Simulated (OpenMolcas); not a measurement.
Multiconfigurational calculation for Cu²⁺

- system: Cu²⁺, among 6 point charges of −2.2 e at 2.31 Å, tetragonal octahedron (D4h), axial distortion 1.17, whose field is part of the energies.
- method: state-averaged SS-CASPT2, IPEA shift 0.25, imaginary shift 0.1 hartree, closed shells 3s 3p correlated, active space 9 electrons in the shell 3d, basis ANO-RCC-VDZP, DKH2 scalar Hamiltonian, spin-orbit coupling by RASSI with atomic mean-field integrals (OpenMolcas)

### The input
```
&GATEWAY
Coord
1

Cu 0.0 0.0 0.0
Basis=ANO-RCC-VDZP
Group=XYZ
NoMove
AngMom=0.0 0.0 0.0
AMFI
XField
3 Angstrom 0
2.310000 0.000000 0.000000 -2.200000
0.000000 2.310000 0.000000 -2.200000
0.000000 0.000000 2.702700 -2.200000
&SEWARD
&RASSCF
FileOrb=start.orb
Symmetry=1
Spin=2
nActEl=9 0 0
Inactive=3 6
Ras2=5 0
CIRoot=5 5 1
SDav=5
CIMx=300
Iter=120 100
PrWF=0.3
OrbListing=Nothing
MaxOrb=0
>>> COPY $Project.JobIph JOB001
&RASSI
NrOfJobIphs=1 5
1 2 3 4 5
IphNames
JOB001
EJob
SpinOrbit
DIPRint=1.0
SOCoupling=1000.0
Subsets=2
Property=9
'ANGMOM' 1 'ANGMOM' 2 'ANGMOM' 3 'MLTPL  1' 1 'MLTPL  1' 2 'MLTPL  1' 3
'AMFI' 1 'AMFI' 2 'AMFI' 3
SOProperty=3
'ANGMOM' 1 'ANGMOM' 2 'ANGMOM' 3
>>> COPY JOB001 $Project.JobIph
&CASPT2
Multistate=5 1 2 3 4 5
NoMult
Frozen=2 3
IPEA=0.25
Imaginary=0.1
MaxIter=60
WThr=0.0 0.3 0.05
PrWF=0.5
NoMix
```

The file start.orb holds starting orbitals from an earlier step. A driver script formed the levels outside the program, from RASSI's spin-orbit matrix and the CASPT2 energies (for multi-state variants, the effective Hamiltonian), averaged over the components of each term or state. The log and the time are those of the CASPT2 step.

Hardware: 1 CPU thread, shared host.

### Log (extracts)
```
--- CASPT2 ---
Orbital specifications:
      -----------------------

      Symmetry species                           1   2
                                                ag  au
      Frozen orbitals                            2   3
      Inactive orbitals                          1   3
      Active orbitals                            5   0
      Secondary orbitals                         7  13
      Deleted orbitals                           0   0
      Number of basis functions                 15  19
Type of calculation                        SS-CASPT2
      Fock operator                              state-specific
      IPEA shift                                 0.25
      Real shift                                 0.00
      Imaginary shift                            0.10
      The input orbitals will be transformed to quasi-canonical
Reference energy:       -1657.9744763299
      E2 (Non-variational):      -0.5261198658
      Shift correction:          -0.0001212635
      E2 (Variational):          -0.5262411294
      Total energy:           -1658.5007174592
      Residual norm:              0.0000004272
      Reference weight:           0.93196
      Contributions to the CASPT2 correlation energy
      Active & Virtual Only:         -0.3018581078
      One Inactive Excited:          -0.1748350452
      Two Inactive Excited:          -0.0494267129
Reference energy:       -1657.9652781662
      E2 (Non-variational):      -0.5243710268
      Shift correction:          -0.0001202834
      E2 (Variational):          -0.5244913102
      Total energy:           -1658.4897694763
      Residual norm:              0.0000006495
      Reference weight:           0.93232
      Contributions to the CASPT2 correlation energy
      Active & Virtual Only:         -0.3005894510
      One Inactive Excited:          -0.1743895383
      Two Inactive Excited:          -0.0493920375
::    CASPT2 Root  1     Total energy:  -1658.50071746
::    CASPT2 Root  2     Total energy:  -1658.48976948
::    CASPT2 Root  3     Total energy:  -1658.48304339
::    CASPT2 Root  4     Total energy:  -1658.47978408
::    CASPT2 Root  5     Total energy:  -1658.47978408
```

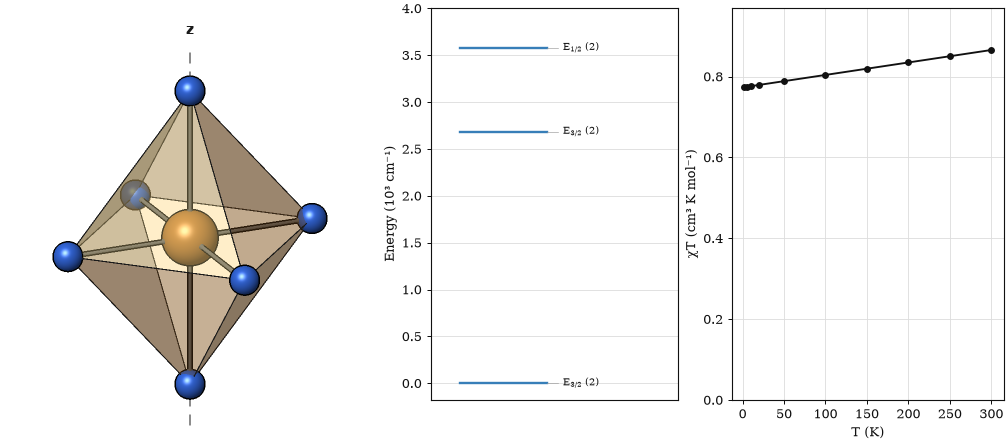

Cu²⁺ (3d⁹) among 6 point charges of −2.2 e at 2.31 Å, arranged as: tetragonal octahedron (D4h), axial distortion 1.17, with its levels and susceptibility. Labels give the representation in O, Td, D4 or D3 as the site allows (double group for half-integer spin) where it could be assigned and, in brackets, the degeneracy; spin-free states, where drawn, share the zero of the spin-orbit levels. Powder susceptibility by Van Vleck's formula. The ground level is E₃/₂, a Kramers doublet, 100 % from states of spin multiplicity 2. Its principal g values are 1.99, 1.99 and 4.10, easy-axis. The next level lies at 2,680 cm⁻¹ (E₃/₂). χT is 0.774 cm³ K mol⁻¹ at 2 K and 0.866 at 300 K, an effective moment of 2.63 μB.

### Key numbers

- outcome: converged
- energy of the lowest spin-free term: −1658.50072 hartree
- energy of the lowest spin-orbit level: −1658.50213 hartree
- CASPT2 correlation energy: −0.5262 hartree
- largest spread among components of a term: 0.0 cm⁻¹
- lowest reference weight: 0.932

### Remarks

Limits: point charges lack covalency, field too small at true ligand charges.

Timing: the OpenMolcas run behind this took 0.36 s (wall time) on one thread (processor not recorded).
